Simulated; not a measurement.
C3H5O (charge +1): single-point calculation

- system: C3H5O, charge +1, SMILES CC[C+]=O
- method: RKS PBE0-D4/def2-TZVPP

The geometry is a minimum found at another level. The geometry comes from this level: PBE0-D4/def2-TZVP.

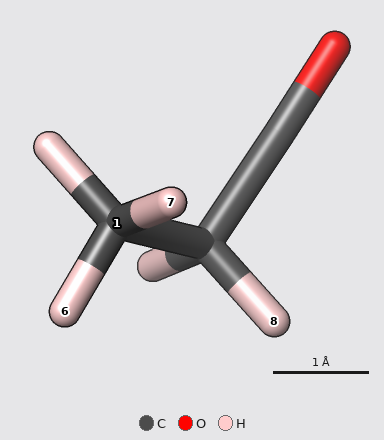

The structure (stick view, seen at a tilt; atoms are numbered from 1 in the order of the input). Bond lengths as drawn: C–C 1.42 to 1.54 Å, C–H 1.09 to 1.10 Å and C–O 1.11 Å.

**Input**
```yaml
crystal:
  periodic: [false, false, false]
  atoms:
    - {symbol: C, position_ang: [-0.513715, 0.520022, -0.728416]}
    - {symbol: C, position_ang: [-0.157362, -0.348179, 0.498311]}
    - {symbol: C, position_ang: [1.250748, -0.478819, 0.654245]}
    - {symbol: O, position_ang: [2.356337, -0.562059, 0.749187]}
    - {symbol: H, position_ang: [-0.144011, 0.070644, -1.648611]}
    - {symbol: H, position_ang: [-1.601524, 0.564841, -0.768910]}
    - {symbol: H, position_ang: [-0.122094, 1.530307, -0.621930]}
    - {symbol: H, position_ang: [-0.523377, 0.078296, 1.444217]}
    - {symbol: H, position_ang: [-0.544992, -1.375062, 0.421898]}
basis:
  gaussian: {orbitals: def2-TZVPP}
total_charge: 1
hamiltonian: {xc: pbe0, dispersion: d4}
output: {orbitals: {seedname: orbitals}}
```

Hardware: 2 threads of Arm Neoverse V1, 23 GiB of memory available, shared host.

Launch command:
```bash
dft run in.yaml --threads 2 --pin off --events-out ev --progress --plain --max-ram 4352MiB
```

**The program's output**
```
Functional definition: PBE0
  name "PBE0"
  cite "Adamo & Barone, J. Chem. Phys. 110, 6158 (1999) doi:10.1063/1.478522"
  cite "Perdew, Burke & Ernzerhof, Phys. Rev. Lett. 77, 3865 (1996) doi:10.1103/PhysRevLett.77.3865"
  parent pbe
  parameter a = 0.25
  parameter kappa = 0.804
  parameter beta = 0.06672455060314922
  exchange = (1 - a)*pbe_x(kappa = kappa, mu = beta*pi^2/3) + a*exact_x
  correlation = pbe_c(beta = beta)
986 factors; their error is unknown
mean field evaluation 1: about -5216.5960 eV, gradient 7.4e1 eV
mean field evaluation 2: about -5210.6361 eV, gradient 9.2e1 eV
mean field evaluation 4: about -5227.1436 eV, gradient 6.4e0 eV
mean field evaluation 8: about -5227.2237 eV, gradient 5.1e-2 eV
mean field evaluation 16: about -5227.2238 eV, gradient 1.7e-5 eV
mean field -5227.22376398 eV, -192.0969301866 hartree, gradient 1.7e-5 eV, S^2 0.000000; 0 other end points of the search recorded, 0 dependent functions left out
reference -5227.22378776 eV, -192.0969310608 hartree; 15, 15 occupied and 179, 179 virtual orbitals, 986 factors
Total energy: -5227.30775866 eV, -192.1000169342 hartree
```

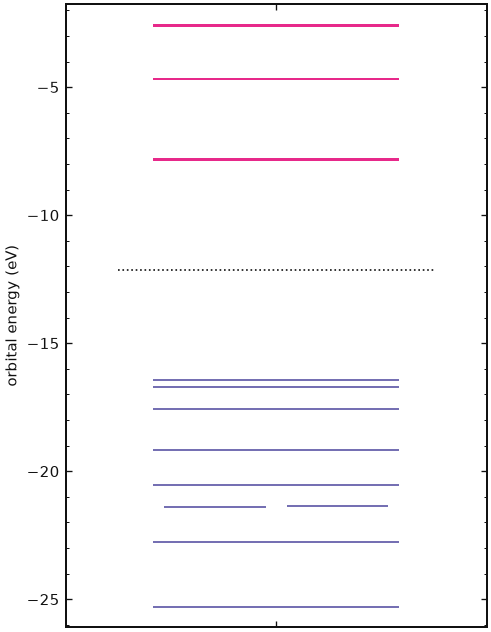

Orbital energies near the frontier; the dotted line parts filled from empty levels, and levels within 0.02 eV of each other stand side by side. Highest filled −16.43 eV, lowest empty −7.84 eV, 8.59 eV apart.

**Summary**

- outcome: converged
- total energy: −5227.3078 eV
- mean-field energy: −5227.2238 eV
- dispersion energy: −0.0840 eV
- SCF solution under orbital rotations: stable
- HOMO: −16.43 eV
- LUMO: −7.84 eV
- wall time: 3.7 s (CPU time 6.1 s)
- peak memory: 0.35 GiB
